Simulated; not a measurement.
Below: the site moment of GdAl3Ag, space group I4mm.

Level of theory: PBE with U = 7.8 eV on Gd f; plane-wave spin-polarised DFT, collinear, default PAW files, self-consistent single point. Settings: cutoff 420 eV, 12×12×6 k-mesh, Fermi-Dirac occupations, smearing width 0.05 eV, initial order antiferro q=(0,0,1/2) +-, supercell matrix ([1, 0, 0], [0, 1, 0], [0, 0, 2]), start orbitals atoms, starting moments 7 -7 0 0 0 0 0 0 0 0 μB. The program's warnings: filled band counts differ across k points. Functional: PBE with U = 7.8 eV on Gd f. The state is antiferromagnetic and need not be the lowest. The 4f shell is half filled, so it carries no orbital moment to first order.

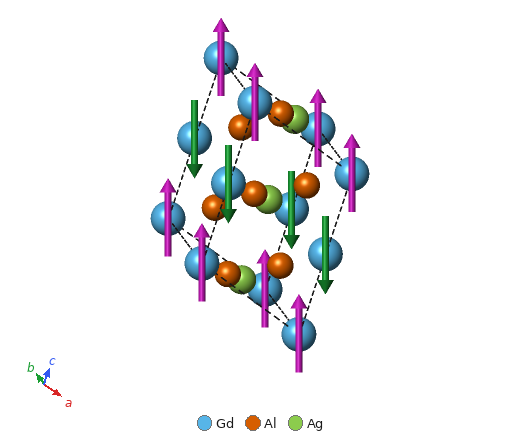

Site moment as arrows, the longest 7.14 μB. Up and down stand for the sign. Arrows give size and sign along the axis of quantisation, drawn up and down the page. The two directions have two colours. Some periodic images of atoms are drawn too.

Q: What are the main numbers here, and why do they look so?

Of the site moment by atom, the largest in size is 7.14 μB, on Gd1. By Hund's rule a half-filled 4f shell holds seven parallel spins, so Gd carries about 7 μB. Opposed moments of equal size cancel, so the cell has no net moment. Symmetry leaves 4 kinds of site among the 10 atoms, and equivalent atoms carry values of equal size.

Site moment by atom:

```
atom  site moment (μB)
 Gd1              7.14
 Gd2             -7.14
 Al3              0.00
 Al4              0.00
 Al5              0.00
 Al6              0.00
 Al7              0.00
 Al8              0.00
 Ag9              0.00
Ag10              0.00
```

Cost of the run (SCF, PBE+U, spin-polarised, GdAl3Ag, 10 atoms, k-mesh 12×12×6, cutoff 420 eV): 2.2 min of wall time on 2 threads of Arm Neoverse V2, shared host.

[Logs and program files are shortened in this print: banners, set-up blocks, solver, clock and traceback lines can be left out without a mark of their own.]

[Logs are printed without paths, hosts, clocks, repeated set-up lines and the standing remarks that a program may print on its own settings, such as how far it seeks lower states.]

[Hosts, paths, dates, database ids (printed as entryN), source tags and the programs' standing remarks are cut or masked in the printed files.]

[Where a cell is said to come from a database of computed structures, the database is the Materials Project.]
